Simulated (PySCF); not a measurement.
# CH2FI (fluoroiodomethane): levels of theory compared

Wanted: a comparison of 3 runs (CAM-B3LYP/def2-SVP, M06-2X/def2-SVP, wB97X/def2-SVP) of CH2FI (fluoroiodomethane). 

The calculation is run with PySCF 2.14.0.

1 further run of the same task is left out (set aside as unsound or not needed).

## Step 1: The system as given

CH2FI: 5 atoms, total charge 0, spin state singlet. As SMILES, `FCI`. One bond was lengthened or shortened from a relaxed shape.

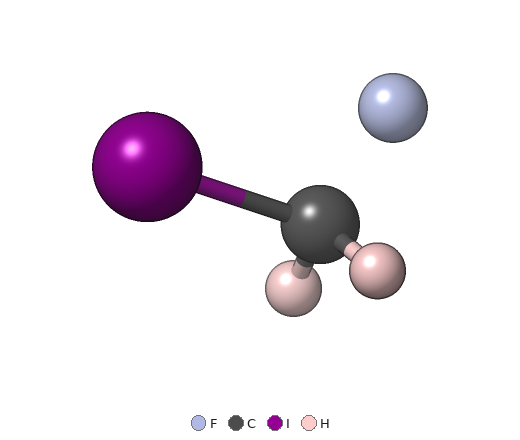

The structure, seen from a chosen angle (fluorine light blue, carbon dark grey, iodine purple, hydrogen pink).

## Step 2: The energy at CAM-B3LYP/def2-SVP (core potential) (run 1)

Input file job.py:

```python
from pyscf import gto, dft

mol = gto.M(
    atom=[
    ('F', (1.351692, 0.834679, -0.217345)),
    ('C', (0.160600, -0.114100, 0.103400)),
    ('I', (-1.632300, 0.547900, -0.864200)),
    ('H', (0.368100, -1.112000, -0.277200)),
    ('H', (-0.042700, -0.106200, 1.172200)),
],
    basis='def2-svp',
    max_memory=1860,
    ecp={'I': 'def2-svp'},
    verbose=3,
)

calc0 = dft.RKS(mol, xc='cam-b3lyp')
calc0.conv_tol = 1e-10
calc0.grids.level = 5
calc0.kernel()
if not calc0.converged:
    calc0 = calc0.newton().run(calc0.mo_coeff, calc0.mo_occ)

e_final = calc0.e_tot
print('Final energy', e_final)
```

Launch:

```
$ OMP_NUM_THREADS=1 python job.py
```

The program printed:

```text
converged SCF energy = -436.657539771269
Final energy -436.65753977126934
```

It took 45 s on 1 thread of Intel Xeon at 2.50GHz (Skylake/Cascade Lake), shared host; peak memory 0.34 GiB.

## Step 3: A single-point energy at M06-2X/def2-SVP (core potential) (run 2)

Input file start.xyz:

```xyz
5
CH2FI
F      1.351692     0.834679    -0.217345
C      0.160600    -0.114100     0.103400
I     -1.632300     0.547900    -0.864200
H      0.368100    -1.112000    -0.277200
H     -0.042700    -0.106200     1.172200
```

Input file run.py:

```python
from pyscf import gto, dft

mol = gto.M(
    atom='start.xyz',
    verbose=3,
    max_memory=1860,
    basis='def2-svp',
    ecp={'I': 'def2-svp'},
)

mf = dft.RKS(mol)
mf.xc = 'm06-2x'
mf.conv_tol = 1e-10
mf.grids.level = 5
mf.kernel()
if not mf.converged:
    mf = mf.newton().run(mf.mo_coeff, mf.mo_occ)

e_final = mf.e_tot
print('E = %.10f Eh' % e_final)
```

Launch:

```
$ OMP_NUM_THREADS=1 python run.py
```

The program printed:

```text
converged SCF energy = -436.568131151576
E = -436.5681311516 Eh
```

Run time: 40 s. Hardware: 1 thread of Intel Xeon at 2.50GHz (Skylake/Cascade Lake), shared host; peak memory 0.37 GiB.

## Step 4: The energy at wB97X/def2-SVP (core potential) (run 3)

Input file calc.py:

```python
from pyscf import gto, dft

mol = gto.M(
    atom=[
    ('F', (1.351692, 0.834679, -0.217345)),
    ('C', (0.160600, -0.114100, 0.103400)),
    ('I', (-1.632300, 0.547900, -0.864200)),
    ('H', (0.368100, -1.112000, -0.277200)),
    ('H', (-0.042700, -0.106200, 1.172200)),
],
    max_memory=1860,
    verbose=4,
    basis='def2-svp',
    ecp={'I': 'def2-svp'},
    spin=0,
)

mf = dft.RKS(mol, xc='wb97x')
mf.conv_tol = 1e-10
mf.grids.level = 5
mf.kernel()
if not mf.converged:
    mf = mf.newton().run(mf.mo_coeff, mf.mo_occ)

e_final = mf.e_tot
print('Final energy', e_final)
```

Launch:

```
$ OMP_NUM_THREADS=1 python calc.py
```

The program printed:

```text
PySCF version 2.14.0

[INPUT] num. atoms = 5
[INPUT] num. electrons = 42
[INPUT] charge = 0
[INPUT] spin (= nelec alpha-beta = 2S) = 0
[INPUT] symmetry False subgroup None
[INPUT] Mole.unit = angstrom
[INPUT] Symbol           X                Y                Z      unit          X                Y                Z       unit  Magmom
[INPUT]  1 F      1.351692000000   0.834679000000  -0.217345000000 AA    2.554327684766   1.577314711926  -0.410722524544 Bohr   0.0
[INPUT]  2 C      0.160600000000  -0.114100000000   0.103400000000 AA    0.303490015605  -0.215617750813   0.195397681280 Bohr   0.0
[INPUT]  3 I     -1.632300000000   0.547900000000  -0.864200000000 AA   -3.084599953128   1.035380943649  -1.633101316849 Bohr   0.0
[INPUT]  4 H      0.368100000000  -1.112000000000  -0.277200000000 AA    0.695608186452  -2.101375450516  -0.523832081729 Bohr   0.0
[INPUT]  5 H     -0.042700000000  -0.106200000000   1.172200000000 AA   -0.080691305519  -0.200688914429   2.215136963215 Bohr   0.0

nuclear repulsion = 114.664043751893
number of shells = 28
number of NR pGTOs = 123
number of NR cGTOs = 64
basis = def2-svp
ecp = {'I': 'def2-svp'}

******** <class 'pyscf.dft.rks.RKS'> ********
method = RKS
initial guess = minao
damping factor = 0
level_shift factor = 0
DIIS = <class 'pyscf.scf.diis.CDIIS'>
diis_start_cycle = 1
diis_space = 8
diis_damp = 0
SCF conv_tol = 1e-10
SCF conv_tol_grad = None
SCF max_cycles = 50
direct_scf = True
direct_scf_tol = 1e-13
XC library pyscf.dft.libxc version 7.0.0
    S. Lehtola, C. Steigemann, M. J.T. Oliveira, and M. A.L. Marques.,  SoftwareX 7, 1–5 (2018)
XC functionals = wb97x
radial grids:
    Treutler-Ahlrichs [JCP 102, 346 (1995); DOI:10.1063/1.469408] (M4) radial grids

becke partition: Becke, JCP 88, 2547 (1988); DOI:10.1063/1.454033
pruning grids: <function nwchem_prune>
grids dens level: 5
symmetrized grids: False
atomic radii adjust function: <function treutler_atomic_radii_adjust>
small_rho_cutoff = 0
Set gradient conv threshold to 1e-05
Initial guess from minao.
tot grids = 180760
init E= -405.329111703512
  HOMO = -0.77906436908675  LUMO = -0.608660855308461  gap/eV = 4.63692
cycle= 1 E= -435.279922293695  delta_E=  -30  |g|= 2.78  |ddm|= 7.99
  HOMO = -0.0160274327618488  LUMO = 0.0217652790802455  gap/eV = 1.02839
cycle= 2 E= -435.011339756395  delta_E= 0.269  |g|= 2.52  |ddm|= 6.46
  HOMO = -0.250043417592713  LUMO = 0.0959369493594799  gap/eV = 9.41461
cycle= 3 E= -436.51757447645  delta_E= -1.51  |g|= 0.832  |ddm|= 3.55
  HOMO = -0.347393115643449  LUMO = 0.00551880180472608  gap/eV = 9.60322
cycle= 4 E= -436.707058582924  delta_E= -0.189  |g|= 0.153  |ddm|= 0.863
  HOMO = -0.360539175793901  LUMO = 0.0314028145927914  gap/eV = 10.66528
cycle= 5 E= -436.713217706939  delta_E= -0.00616  |g|= 0.0974  |ddm|= 0.23
  HOMO = -0.361650457746317  LUMO = 0.0382982408939938  gap/eV = 10.88316
cycle= 6 E= -436.715366384133  delta_E= -0.00215  |g|= 0.0295  |ddm|= 0.0909
  HOMO = -0.366604848509582  LUMO = 0.034713398779882  gap/eV = 10.92043
cycle= 7 E= -436.715748817005  delta_E= -0.000382  |g|= 0.00853  |ddm|= 0.0525
  HOMO = -0.366709767186805  LUMO = 0.0354222649316149  gap/eV = 10.94257
cycle= 8 E= -436.71581032791  delta_E= -6.15e-05  |g|= 0.00126  |ddm|= 0.0279
  HOMO = -0.366569733364483  LUMO = 0.0355781137006055  gap/eV = 10.94300
cycle= 9 E= -436.715812004896  delta_E= -1.68e-06  |g|= 0.000323  |ddm|= 0.00535
  HOMO = -0.36662330122138  LUMO = 0.0355197858444463  gap/eV = 10.94287
cycle= 10 E= -436.715812066308  delta_E= -6.14e-08  |g|= 6.57e-05  |ddm|= 0.000938
  HOMO = -0.366628881844724  LUMO = 0.0355149020417755  gap/eV = 10.94289
cycle= 11 E= -436.715812069244  delta_E= -2.94e-09  |g|= 1.45e-05  |ddm|= 0.00021
  HOMO = -0.366628792904339  LUMO = 0.0355168519830329  gap/eV = 10.94294
cycle= 12 E= -436.71581206955  delta_E= -3.05e-10  |g|= 5.22e-06  |ddm|= 6.96e-05
  HOMO = -0.366629050243747  LUMO = 0.0355164032389759  gap/eV = 10.94294
cycle= 13 E= -436.715812069598  delta_E= -4.8e-11  |g|= 1.6e-06  |ddm|= 3.2e-05
  HOMO = -0.366629027008277  LUMO = 0.0355165816306418  gap/eV = 10.94294
Extra cycle  E= -436.715812069602  delta_E= -4.66e-12  |g|= 9.7e-07  |ddm|= 6.02e-06
converged SCF energy = -436.715812069602
Final energy -436.71581206960235
```

Run time: 61 s. Hardware: 1 thread of Intel Xeon at 2.50GHz (Skylake/Cascade Lake), shared host; peak memory 0.33 GiB.

## Step 5: All runs side by side

| run | level | energy (Eh) | dipole moment (D) | HOMO energy (eV) | LUMO energy (eV) | wall time |
| --- | --- | --- | --- | --- | --- | --- |
| 1 | CAM-B3LYP/def2-SVP (core potential) | -436.657540 | 2.16 | -8.97 | -0.09 | 45 s |
| 2 | M06-2X/def2-SVP (core potential) | -436.568131 | 2.24 | -8.90 | -0.36 | 40 s |
| 3 | wB97X/def2-SVP (core potential) | -436.715812 | 2.19 | -9.98 | 0.97 | 61 s |

## Step 6: What came out

| quantity | value |
| --- | --- |
| run 3: total energy | -436.71581 Eh |
| run 3: dipole moment | 2.19 D |
| run 3: HOMO energy | -9.98 eV |
| run 3: LUMO energy | 0.97 eV |
| run 3: HOMO–LUMO gap | 10.94 eV |

The dipole moment (its size) runs from 2.16 D (CAM-B3LYP/def2-SVP) to 2.24 D (M06-2X/def2-SVP). The HOMO–LUMO gap runs from 8.54 eV (M06-2X/def2-SVP) to 10.94 eV (wB97X/def2-SVP). Totals of different functionals can't be ranked against each other. All runs together took 2.4 min, the longest 61 s.
